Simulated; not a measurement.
# Dielectric function of CsPbBr₃

CsPbBr₃ (space group Pm3̄m, No. 221); a = 5.870 Å. The program computed the response with r²SCAN, from independent transitions between the bands, on a mesh of 4 × 4 × 4 k-points, with Gaussian lines of 0.17 eV full width.

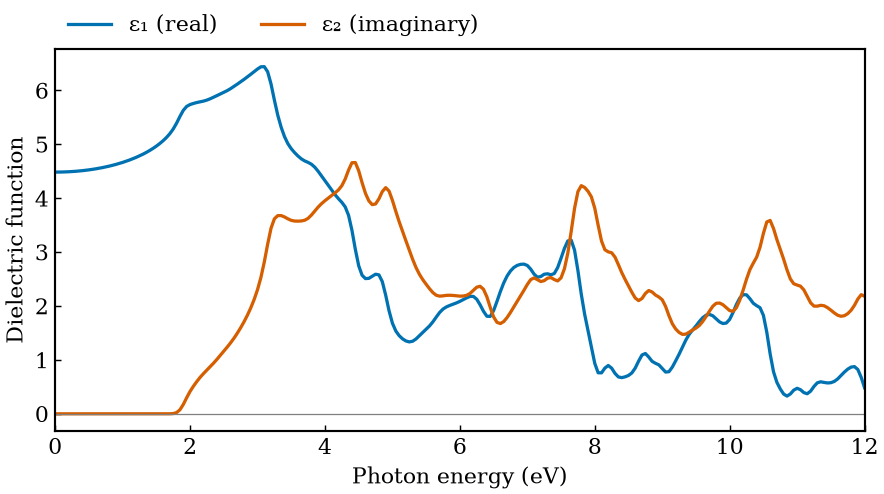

With the ions held still, the dielectric constant at zero frequency is 4.49; its root, 2.12, is the refractive index between the lattice vibrations and the gap. ε₂ is largest at 4.5 eV, where it reaches 4.66, with further clear peaks at 4.9, 7.8 and 10.6 eV. ε₁ stays positive throughout the range shown. The smallest vertical gap on the mesh is 1.89 eV.

Small bumps, above all near the onset, can be left over from the k-mesh. The attraction between electron and hole is left out; it would move strength to lower energies. Local fields are left out too. r²SCAN as a rule gives too small a gap, while the missing spin–orbit coupling, sizeable for Pb, as a rule widens it. As a pure bulk crystal this form is stable only at raised temperature.

Cost of the run (SCF and optical response, r2SCAN, CsPbBr3, 5 atoms, k-mesh 4×4×4, cutoff 500 eV, dense mesh 4×4×4): 43 s of wall time on 4 threads of Arm Neoverse V1, shared host.
